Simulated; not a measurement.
# TiO₂: does the functional matter for S of holes?

TiO₂ in the tetragonal space group I4/m, a = 8.665 Å and c = 3.761 Å. The same cell, computed in the unnamed code with PBEsol and r²SCAN; rigid bands, constant relaxation time.

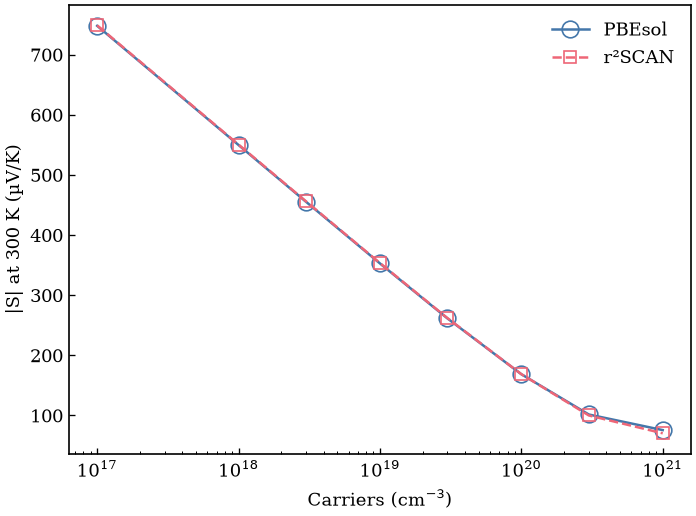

```
functional  gap (eV)  |S| at 10²⁰ cm⁻³ (µV/K)
    PBEsol      1.64                      168
    r²SCAN      2.08                      169
```

The gap ranges from 1.64 to 2.08 eV, but |S| of holes at 10²⁰ cm⁻³ differs by less than 1 µV/K: with one kind of carrier S depends on the shape of its own band edge, not on the gap. TiO₂ normally takes another structure (P4₂/mnm).

Measured cost of this study's runs, whether or not they are used above (unnamed code, TiO2, 12 atoms, cutoff 600 eV), all on 4 threads of Arm Neoverse V1, shared host:

| run | level | k-mesh | dense mesh | runs | wall time |
| --- | --- | --- | --- | --- | --- |
| SCF | PBEsol | 6×6×6 | – | 1 | 11 s |
| cell relaxation | PBEsol | 8×8×8 | – | 2 | 2.1 to 5.5 min each |
| SCF, dense-mesh levels and bands, from a saved state | PBEsol | 8×8×8 | 8×8×8 | 1 | 37 s |
| SCF and states at listed k-points, from a saved state | PBEsol | 8×8×8 | – | 1 | 47 s |
| SCF | r2SCAN | 8×8×8 | – | 1 | 41 s |
| SCF, dense-mesh levels and bands, from a saved state | r2SCAN | 8×8×8 | 8×8×8 | 1 | 47 s |
| SCF and states at listed k-points, from a saved state | r2SCAN | 8×8×8 | – | 1 | 70 s |

Each time is that of one step. Some steps read the files of earlier runs, which need not all be listed here.
